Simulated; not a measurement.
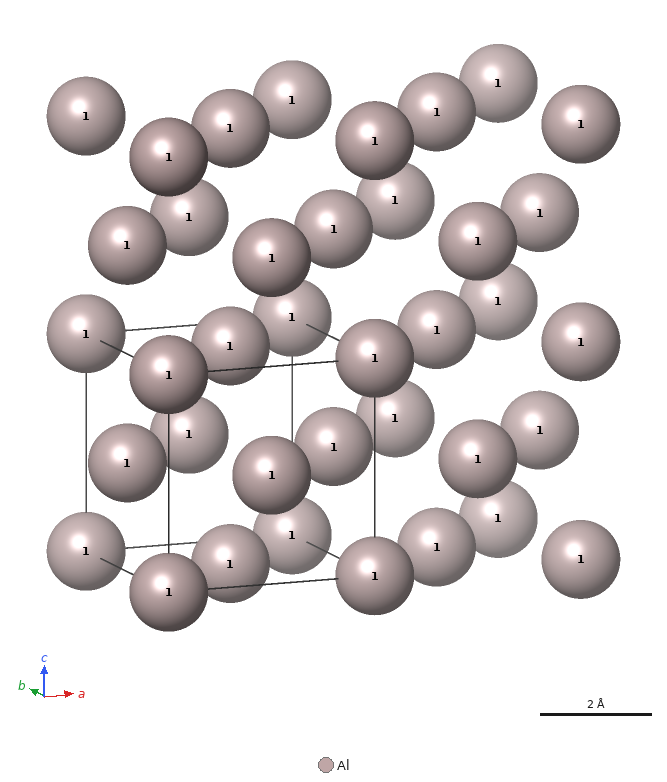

*The structure (spheres-only view of the cell 4 times as large as that of the calculation, set on its symmetry axes, repeated 2 × 1 × 2, seen slightly off an axis; atoms are numbered from 1 in the order of the input).*

**Run report: Al, single-point calculation**

- system: Al (1 atom in the cell)
- method: DFT, PBEsol, all-electron LAPW, scalar-relativistic; levels and slopes on a fine mesh, independent-particle optical spectra, no spin polarisation

The structure derives from an entry of the Crystallography Open Database. Figures and captions count atoms from 1; the log counts them from 0 in places.

## Log
```
LAPW: plane waves up to 5.938 Å⁻¹, error target 1.0e-3 eV per atom; small_component_spin mean_spin; Al in spheres of 1.419 Å, 11 of its electrons in bands, Dirac shells [] (how accurate: hamiltonian.pseudopotentials.lapw.basis_error, Limitations)
Engine: dft, aarch64-unknown-linux-gnu
Pseudopotentials: kind: all_electron
Pseudopotential: Al, LAPW, valence charge 11, lapw/all_electron/scalar/gaussian/Al, Koelling and Harmon's equation, gaussian nucleus
Functional definition: PBEsol
  exchange = pbesol_x
  correlation = pbesol_c
Crystal: 1 atoms, lattice volume = 16.156 Å³
Basis set: ecut = 134.34799009568556 eV, 59 PW (Γ), exchange–correlation at level 2
Bands: 10, of which v1, the nominal top of the filled ones, is band 6 counted from 1 (5 counted from 0)
Symmetry: 48 space group operations
Space group: Fm-3m (ITA 225), of the structure as read, at distance tolerance 2.5e-5 Å
k-points: 104 of 2744
Non-local potential: Al, projectors of the file, none
Initial density: superposition of atomic densities (chi_scale 0.1, normalization cell)
Initial wavefunctions: plane waves of lowest kinetic energy (no species holds an atomic orbital)
Functional: x = pbesol(κ = 0.804, μ = 0.12345679012345678), c = pbesol(β = 0.046)
iter 1 solved again at ethr=9.75e-5 eV; its pass at ethr=1.00e-1 eV (dr2=1.07e-2 eV) is discarded
SCF iter   1: F=—  HF=-6594.604214 eV  |F-HF|=—  |Δ(HF+E_count)|=         —  Δρ=1.11e-2  dr2=1.08e-2  ethr=9.75e-5  ⟨swp⟩=3.2  Hψ=8004  notcnv=0
preconditioner: auto → none  [metal: Δε(μ)=0.065 eV  Ē_g=13.413 eV  σ=0.080 eV  W_gap=0.20  n_scr=0 (ndim 8)  ℏωp=16.0 eV  f_vac=0.000  D(μ)=0.47/eV (n_scr^D=0)]
SCF iter   2: F=—  HF=-6594.581247 eV  |F-HF|=—  |Δ(HF+E_count)|=   2.30e-2  Δρ=5.20e-3  dr2=2.43e-3  ethr=9.75e-5  ⟨swp⟩=2.0  Hψ=2874  notcnv=0
iter 3 solved again at ethr=8.25e-8 eV; its pass at ethr=2.21e-5 eV (dr2=9.08e-6 eV) is discarded
SCF iter   3: F=—  HF=-6594.576330 eV  |F-HF|=—  |Δ(HF+E_count)|=   4.92e-3  Δρ=2.83e-4  dr2=9.03e-6  ethr=8.25e-8  ⟨swp⟩=2.3  Hψ=4956  notcnv=0
SCF iter   4: F=—  HF=-6594.576310 eV  |F-HF|=—  |Δ(HF+E_count)|=   1.98e-5  Δρ=5.80e-5  dr2=5.19e-7  ethr=8.21e-8  ⟨swp⟩=2.0  Hψ=2873  notcnv=0
SCF iter   5: F=—  HF=-6594.576310 eV  |F-HF|=—  |Δ(HF+E_count)|=   2.70e-9  Δρ=1.46e-6  dr2=1.18e-10  ethr=4.72e-9  ⟨swp⟩=2.0  Hψ=2873  notcnv=0
SCF iter   6: F=-6594.576310 eV  HF=-6594.576310 eV  |F-HF|=1.27e-11  |Δ(HF+E_count)|=   1.74e-9  Δρ=2.18e-7  dr2=3.74e-12  ethr=1.07e-12  ⟨swp⟩=3.5  Hψ=3152  notcnv=0
SCF 1 converged in 6 iterations: F = -6594.576310 eV  dr2 = 3.74e-12
NSCF: frozen V_eff on 413 k-points
the basis was enlarged: its passes take 5.4 MiB over the memory plan, 1 of 1 planned eigensolver slots
NSCF: frozen V_eff on 413 k-points
SCF converged after 6 iterations
Free energy (F): -6594.576310 eV
Harris-Foulkes:  -6594.576310 eV  (|F-HF|=1.27e-11)
Internal energy: -6594.566330 eV  (E = F + TS)
E sigma→0 (E₀):  -6594.571320 eV
Entropy (-TS):   -0.009980 eV (-9.980 meV/atom)
Fermi energy:    9.999989 eV
--- Per-component energies (eV) ---
  E_band       = -497.432442
  E_kinetic    = 6606.476524
  E_xc         = -493.896172
  E_electrostatic = -12707.146682  (all electrons and nuclei)
  E_smearing   = -0.009980  (= −TS)
  E_closure    = 0.000000  (closes the sum)
  E_atoms      = -6590.488843  (free atoms, spherical and without spin; not in F)
  Σ components = -6594.576310   (vs F -6594.576310, Δ=0.00e0)
  Basis errors (estimates in eV, not in F): energy 2.9e-4 per atom: plane waves 2.7e-4 (1.4e-4 summed), levels above the bands 2.8e-80, relativity 1.2e-8, radial functions 1.8e-5, core shells 1.4e-16; eigenvalues (radial functions only) 3.2e-5; not estimated: angular momenta, meshes, grids; target (lapw.basis_error) 1.0e-3; muffin-tin radii Al 1.419 Å
--- Forces (eV/Å), atoms counted from 1 ---
  atom   1  Al    -0.00000000    -0.00000000    -0.00000000
  max |Σ_I F_I| component: 1.03e-32 eV/Å
--- Stress (GPa, compression-positive) ---
       -0.032417       0.000000      -0.000000
        0.000000      -0.032417      -0.000000
       -0.000000      -0.000000      -0.032417
  P = ⅓ Tr σ = -0.0324 GPa (-0.324 kbar)
--- Band table (eV; the first three rows and the last of 104) ---
  k-point 0: bands = ["-93.0018", "-54.6686", "-54.6686", "-54.6686", "-1.2513", "22.7427", "22.7427", "22.7427", "24.3741", "24.3741"]
  k-point 1: bands = ["-93.0016", "-54.6698", "-54.6688", "-54.6688", "-1.1106", "20.6146", "22.3071", "22.3071", "24.9894", "25.0273"]
  k-point 2: bands = ["-93.0012", "-54.6732", "-54.6693", "-54.6693", "-0.6894", "17.7023", "21.6825", "21.6825", "24.8896", "26.1589"]
  k-point 103: bands = ["-92.9976", "-54.6868", "-54.6837", "-54.6783", "8.5956", "9.7982", "9.9043", "11.5641", "24.2800", "25.8133"]
--- Fermi surface from the table of eigenstates, both spin states counted (twice the sheets' area in a run without spin) ---
  How far the three rows differ hints at the mesh's error and does not bound it.
  reading                E - E_F (eV)   area (Å⁻²)  resistivity times mean free path along x, y, z (Ω·m²), under one mean free path over the surface
  by tetrahedra                0.0487       56.638  5.3977e-16  5.3977e-16  5.3977e-16
  by the states' slopes        0.0230       62.029  4.9286e-16  4.9286e-16  4.9286e-16
  on every second point        0.0537       49.841  6.1338e-16  6.1338e-16  6.1338e-16
```

The run was set up as follows.

## The input
```yaml
crystal:
  lattice:
    - [0.0, 2.00646562495, 2.00646562495]
    - [2.00646562495, 0.0, 2.00646562495]
    - [2.00646562495, 2.00646562495, 0.0]
  atoms:
    - { symbol: Al, position: [0.0, 0.0, 0.0] }
kpoints:
  mp_grid: { grid: [14, 14, 14] }
scf:
  occupations: { method: fermi_dirac, width: 0.08 }
hamiltonian:
  xc: pbesol
  pseudopotentials: { kind: all_electron, lapw: { basis_error: 0.001 } }
output:
  forces: true
  stress: true
  eigenvalues: true
  eigenstates:
    nscf_kmesh: { grid: [24, 24, 24] }
    de_dk: true
    e_range: [-14, 14]
  optics:
    e_range: [0, 25]
    de: 0.2
    sigma: 0.2
    bands: { spectra_wanted_up_to: 25 }
    nscf_kmesh: { grid: [24, 24, 24] }
    drude_damping: 0.2
checkpoint:
  write: ck
  write_wavefunctions: false
```

Launch command:
```bash
dft run input.yaml --threads 1 --pin off --max-ram 3072MiB --backend cpu --events-out ev --progress --plain --runs-dir out
```

## Key numbers

```json
{"quantity": "outcome", "value": "converged"}
{"quantity": "space group (tolerance 0.01 Å)", "value": "Fm-3m (225)"}
{"quantity": "electrons in bands (core shells apart)", "value": "11"}
{"quantity": "free energy", "value": "−6594.5763 eV"}
{"quantity": "Fermi energy", "value": "10.000 eV"}
{"quantity": "pressure", "value": "−0.03 GPa"}
{"quantity": "largest force (length of the vector)", "value": "under 0.001 eV/Å"}
{"quantity": "hardware", "value": "1 thread of Arm Neoverse V1, 24 GiB of memory available, shared host"}
{"quantity": "wall time", "value": "43 s"}
{"quantity": "peak memory", "value": "0.27 GiB"}
```

## Notes

Warnings of the run: the optical spectrum is taken on partly filled bands.
